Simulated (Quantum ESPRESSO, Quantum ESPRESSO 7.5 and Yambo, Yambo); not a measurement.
**A GW chain in Yambo: BeTe (F-43m)**

Wanted: ground state, empty states, screening and self-energy for BeTe (F-43m).

Calculated with Quantum ESPRESSO 7.5 and Yambo 5.3.0; PBE and many-body steps on it, plane waves.

**What was measured.**

- Gap 2.8 eV: absolute (indirect, Gamma to X) gap, second literature value; film (quoted from earlier experiment) (quoted in “The band structure of BeTe - a combined experimental and theoretical study”, 1997, arxiv:cond-mat/9712266).

- Gap 2.7 eV: absolute (indirect, Gamma to X) gap; bulk crystal (quoted from earlier experiment) (quoted in “The band structure of BeTe - a combined experimental and theoretical study”, 1997, arxiv:cond-mat/9712266).

Report form: the programs' logs are mostly left out.

**1. The structure**

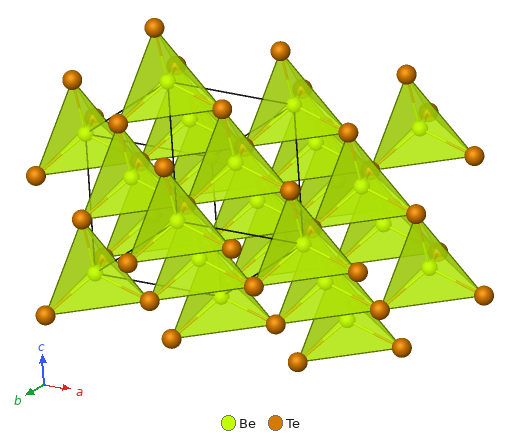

Start, viewed from a free direction; beryllium green, tellurium orange. 2×1×1 cells are drawn. This picture shows the conventional cell, with its axes. Some periodic images of atoms are drawn too.

As a file:

```cif
data_structure
_symmetry_space_group_name_H-M 'P 1'
_symmetry_Int_Tables_number 1
_cell_length_a 4.0043
_cell_length_b 4.0043
_cell_length_c 4.0043
_cell_angle_alpha 60.000
_cell_angle_beta 60.000
_cell_angle_gamma 60.000
_cell_volume 45.40
loop_
_atom_site_label
_atom_site_type_symbol
_atom_site_fract_x
_atom_site_fract_y
_atom_site_fract_z
_atom_site_occupancy
Be1 Be 0.00000 0.00000 0.00000 1
Te2 Te 0.75000 0.75000 0.75000 1
```

The cell and positions are those that the Materials Project relaxed with its own functionals (PBE, PBE+U or r2SCAN), kept fixed. Spin-orbit coupling is left out unless a step names it.

**2. Ground state**

This step: Quantum ESPRESSO 7.5; DFT, PBE, plane waves, norm-conserving pseudopotentials.

The ground-state density comes first.

Input file pw.in:

```
&control
  calculation = 'scf'
  prefix = 'x'
  outdir = 'o'
  pseudo_dir = 'pseudo'
/
&system
  ibrav = 0
  nat = 2
  ntyp = 2
  ecutwfc = 88.0
  nbnd = 19
  force_symmorphic = .true.
/
&electrons
  conv_thr = 1e-10
  electron_maxstep = 80
  mixing_beta = 0.5
/
ATOMIC_SPECIES
  Be 9.012 Be.upf
  Te 127.6 Te.upf
CELL_PARAMETERS angstrom
  -0.0000000000 2.8314587876 2.8314587876
  2.8314587876 0.0000000000 2.8314587876
  2.8314587876 2.8314587876 0.0000000000
ATOMIC_POSITIONS crystal
  Be 0.0000000000 0.0000000000 0.0000000000
  Te 0.7500000000 0.7500000000 0.7500000000
K_POINTS automatic
  6 6 6 0 0 0
```

Launch:

```sh
> OMP_NUM_THREADS=1 mpirun -n 4 pw.x -nk 4 -in pw.in > pw.out
```

Wall time 7 s (4 MPI ranks of Arm Neoverse V1, shared host); peak memory 0.27 GiB.

This step gave:

```yaml
total_energy: -8013.1641 eV
gap: 2.027 eV
k_of_the_valence_top: 0, 0, 0
k_of_the_conduction_bottom: 0, -0.5, -0.5
least_direct_gap: 3.645 eV
```

The gap is indirect, with the least direct gap 1.62 eV higher.

**3. Bands along the symmetry lines**

The cheap functional maps the bands first; the places of the edges decide which points the dearer methods must see.

Input file pw.in:

```
&control
  calculation = 'bands'
  prefix = 'x'
  outdir = 'o'
  pseudo_dir = 'pseudo'
/
&system
  ibrav = 0
  nat = 2
  ntyp = 2
  ecutwfc = 88.0
  nbnd = 20
  force_symmorphic = .true.
/
&electrons
  conv_thr = 1e-9
  electron_maxstep = 80
  diago_full_acc = .true.
  diago_thr_init = 5e-6
/
ATOMIC_SPECIES
  Be 9.012 Be.upf
  Te 127.6 Te.upf
CELL_PARAMETERS angstrom
  -0.0000000000 2.8314587876 2.8314587876
  2.8314587876 0.0000000000 2.8314587876
  2.8314587876 2.8314587876 0.0000000000
ATOMIC_POSITIONS crystal
  Be 0.0000000000 0.0000000000 0.0000000000
  Te 0.7500000000 0.7500000000 0.7500000000
K_POINTS crystal
  50
  0.00000000 0.00000000 0.00000000 1
  -0.06250000 -0.06250000 0.00000000 1
  -0.12500000 -0.12500000 0.00000000 1
  -0.18750000 -0.18750000 0.00000000 1
  -0.25000000 -0.25000000 0.00000000 1
  -0.31250000 -0.31250000 0.00000000 1
  -0.37500000 -0.37500000 0.00000000 1
  -0.43750000 -0.43750000 0.00000000 1
  -0.50000000 -0.50000000 0.00000000 1
  -0.48437500 -0.48437500 0.03125000 1
  -0.46875000 -0.46875000 0.06250000 1
  -0.45312500 -0.45312500 0.09375000 1
  -0.43750000 -0.43750000 0.12500000 1
  -0.42187500 -0.42187500 0.15625000 1
  -0.40625000 -0.40625000 0.18750000 1
  -0.39062500 -0.39062500 0.21875000 1
  -0.37500000 -0.37500000 0.25000000 1
  -0.37500000 0.00000000 0.37500000 1
  -0.32812500 0.00000000 0.32812500 1
  -0.28125000 0.00000000 0.28125000 1
  -0.23437500 0.00000000 0.23437500 1
  -0.18750000 0.00000000 0.18750000 1
  -0.14062500 0.00000000 0.14062500 1
  -0.09375000 0.00000000 0.09375000 1
  -0.04687500 0.00000000 0.04687500 1
  0.00000000 0.00000000 0.00000000 1
  0.00000000 0.00000000 0.06250000 1
  0.00000000 0.00000000 0.12500000 1
  0.00000000 0.00000000 0.18750000 1
  0.00000000 0.00000000 0.25000000 1
  0.00000000 0.00000000 0.31250000 1
  0.00000000 0.00000000 0.37500000 1
  0.00000000 0.00000000 0.43750000 1
  -0.00000000 -0.00000000 0.50000000 1
  -0.06250000 -0.03125000 0.46875000 1
  -0.12500000 -0.06250000 0.43750000 1
  -0.18750000 -0.09375000 0.40625000 1
  -0.25000000 -0.12500000 0.37500000 1
  -0.31250000 -0.15625000 0.34375000 1
  -0.37500000 -0.18750000 0.31250000 1
  -0.43750000 -0.21875000 0.28125000 1
  -0.50000000 -0.25000000 0.25000000 1
  -0.50000000 -0.28125000 0.21875000 1
  -0.50000000 -0.31250000 0.18750000 1
  -0.50000000 -0.34375000 0.15625000 1
  -0.50000000 -0.37500000 0.12500000 1
  -0.50000000 -0.40625000 0.09375000 1
  -0.50000000 -0.43750000 0.06250000 1
  -0.50000000 -0.46875000 0.03125000 1
  -0.50000000 -0.50000000 0.00000000 1
```

Run time: 5.7 s. Hardware: 4 MPI ranks; peak memory 0.24 GiB; 23 s of CPU time.

This step gave:

```
gap                        : 2.027 eV
k of the valence top       : 0, 0, 0
k of the conduction bottom : -0.5, -0.5, 0
least direct gap           : 3.645 eV
```

The gap is 2.027 eV, as in the run before at this level.

The electronic bands at the labelled points (eV, zero at the top of the highest filled band):

```csv
point,band 11,band 12,band 13,band 14,band 15,band 16,band 17,band 18
Γ,-12.19,0.00,0.00,0.00,3.64,3.64,3.64,3.71
X,-10.42,-5.02,-2.58,-2.58,2.03,2.71,9.65,9.65
U,-10.44,-4.67,-3.78,-2.17,2.75,5.28,7.86,8.13
jump to K,-10.44,-4.67,-3.78,-2.17,2.75,5.28,7.86,8.13
Γ,-12.19,0.00,0.00,0.00,3.64,3.64,3.64,3.71
L,-10.89,-5.43,-1.10,-1.10,3.05,4.62,4.62,7.84
W,-10.39,-4.50,-3.60,-3.12,5.30,5.54,5.60,6.15
X,-10.42,-5.02,-2.58,-2.58,2.03,2.71,9.65,9.65
```

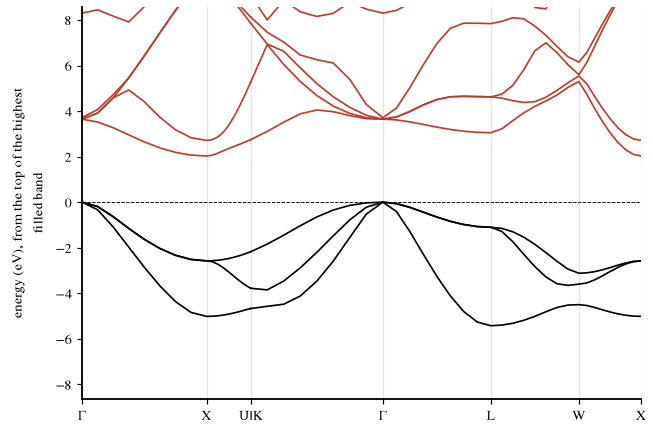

Electronic bands along the path; lines of filled and empty bands in two colours.

**4. Empty states on the mesh, 4×4×4 mesh, 117 bands**

The sums over transitions need many empty states on a uniform mesh; this step solves for them.

Input file pw.in:

```
&control
  calculation = 'nscf'
  prefix = 'x'
  outdir = 'o'
  pseudo_dir = 'pseudo'
/
&system
  ibrav = 0
  nat = 2
  ntyp = 2
  ecutwfc = 88.0
  nbnd = 117
  force_symmorphic = .true.
/
&electrons
  conv_thr = 1e-9
  electron_maxstep = 80
  diago_full_acc = .true.
  diago_thr_init = 5e-6
/
ATOMIC_SPECIES
  Be 9.012 Be.upf
  Te 127.6 Te.upf
CELL_PARAMETERS angstrom
  -0.0000000000 2.8314587876 2.8314587876
  2.8314587876 0.0000000000 2.8314587876
  2.8314587876 2.8314587876 0.0000000000
ATOMIC_POSITIONS crystal
  Be 0.0000000000 0.0000000000 0.0000000000
  Te 0.7500000000 0.7500000000 0.7500000000
K_POINTS automatic
  4 4 4 0 0 0
```

Run time: 9.9 s. Hardware: 4 MPI ranks; peak memory 0.37 GiB.

This step gave:

- gap: 2.027 eV
- k of the valence top: 0, 0, 0
- k of the conduction bottom: 0, -0.5, -0.5
- least direct gap: 3.645 eV
- k points computed: 8
- lowest point of the top converged band, above the valence top: 86.6703 eV

On this mesh the gap is 2.027 eV.

**5. Conversion and set-up**

This step: Yambo 5.3.0; conversion and set-up on PBE, plane waves, norm-conserving pseudopotentials.

The states are converted to the many-body program's format and the q mesh is built.

Launch:

```sh
> (cd o/x.save; p2y > p2y.log; mv SAVE ../..); yambo > setup.log
```

**6. Screening and self-energy, 4×4×4 mesh, 117 bands, screening to 163.3 eV**

Now the one-shot GW correction: screening in the RPA, then the self-energy of the levels asked for.

This step: G0W0 on PBE, plane waves, norm-conserving pseudopotentials.

Input file gw1.in:

```
HF_and_locXC
gw0
dyson
ppa
em1d
rim_cut
RandQpts= 1000000
RandGvec= 1 RL
EXXRLvcs= 88 Ry
VXCRLvcs= 352 Ry
Chimod= "HARTREE"
% BndsRnXp
 1 | 117 |
%
NGsBlkXp= 12 Ry
% LongDrXp
 1 | 1 | 1 |
%
% GbndRnge
 1 | 117 |
%
DysSolver= "n"
ExtendOut
PPAPntXp= 27.21138 eV
% QPkrange
 1 | 1 | 13 | 16 |
 7 | 7 | 13 | 16 |
%
```

Launch:

```sh
> OMP_NUM_THREADS=1 mpirun -n 4 yambo -F gw1.in -J gw1 -C gw1 > gw1.log
```

This step gave:

```
G0W0 gap on the points computed              : 2.807 eV
starting gap on the mesh                     : 2.027 eV
k of the valence top                         : 0, 0, 0
k of the conduction bottom                   : 0, -0.5, -0.5
least direct G0W0 gap on the computed points : 4.682 eV
Z at the valence top                         : 0.8055
Z at the conduction bottom                   : 0.8175
```

The gap on the mesh goes from 2.03 eV to 2.81 eV, a correction of +0.78 eV.

Limits: finite bands, cutoff and mesh; no spin-orbit coupling; coarse k mesh. v1 is the top filled band, c1 the lowest empty one. Levels before and after the correction, in eV, zero at the valence-band top of each column:

```csv
,conduction bottom,valence top
Kohn-Sham,2.03,0.00
G0W0,2.81,0.00
```

```csv
,level,energy (eV)
Kohn-Sham,Γ v2-v1,0.000
Kohn-Sham,Γ c1-c2,3.645
Kohn-Sham,(0 -0.5 -0.5) v2-v1,-2.578
Kohn-Sham,(0 -0.5 -0.5) c1,2.027
Kohn-Sham,(0 -0.5 -0.5) c2,2.711
G0W0,Γ v2-v1,0.000
G0W0,Γ c1-c2,4.683
G0W0,(0 -0.5 -0.5) v2-v1,-2.767
G0W0,(0 -0.5 -0.5) c1,2.807
G0W0,(0 -0.5 -0.5) c2,3.577
```

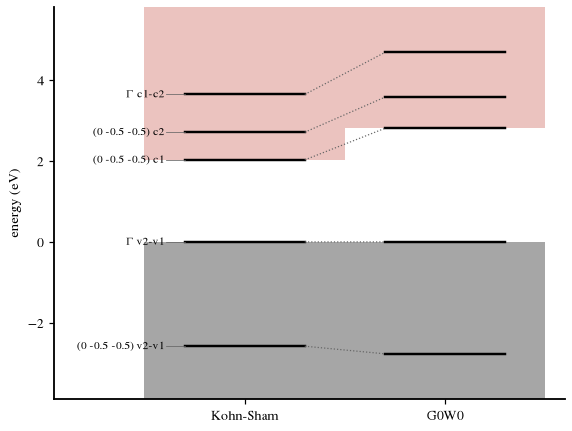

Levels before and after the correction. Shaded: valence and conduction bands.

**7. Where the time went**

Times are wall times on the hardware named with each run, good to a factor of about two.

```csv
step,time,memory (GiB)
ground state,7 s,0.27
bands along the symmetry lines,5.7 s,0.24
empty states on the mesh,9.9 s,0.37
```

**8. Outcome**

```json
{
  "PBE gap": "2.03 eV, indirect",
  "G0W0 gap on the mesh": "2.81 eV",
  "GW settings": "4×4×4 mesh, 117 bands, screening to 163.3 eV, Godby-Needs plasmon pole",
  "known limits": "not at the basis limit; no spin-orbit coupling; coarse k mesh"
}
```

What this shows: G0W0 moves the gap on the mesh from 2.03 eV to 2.81 eV (+0.78 eV), with Z of 0.81 and 0.82 at the edges. Only 2 of the mesh's irreducible points were corrected, so a valley elsewhere could overtake. The dearest step here is «screening and self-energy». Against experiment, by G0W0@PBE: the gap of 2.81 eV lies +0.01 eV from the measured 2.8 eV (indirect, quoted 1997); the gap of 2.81 eV lies +0.11 eV from the measured 2.7 eV (indirect, quoted 1997). The calculation has static nuclei and no excitons; a measured gap holds zero-point and thermal motion, which mostly lowers it. With atoms this heavy the missing spin-orbit coupling can matter too. Bands and cutoff are finite, so the gap is not at the basis limit. The miss can reach some tenths of an eV and take either sign; the mesh is an error of its own. In the G0W0 run levels were corrected at 2 k points alone, so a gap called «on the mesh» is the least over those, and an edge elsewhere would be missed. The 4×4×4 mesh is coarse for this cell, which bears on the long-range parts of exchange and screening.

[Paths, hosts, dates, memory and timing lines, banners, echoed tables and standing remarks are left out of the program output.]

[Logs are printed without paths, hosts, clocks, repeated set-up lines and the standing remarks that a program may print on its own settings, such as how far it seeks lower states.]

[Runs of the session that timed out or met a known fault of the program may be left out.]

[Hosts, paths, dates, database ids (printed as entryN), source tags and the programs' standing remarks are cut or masked in the printed files.]
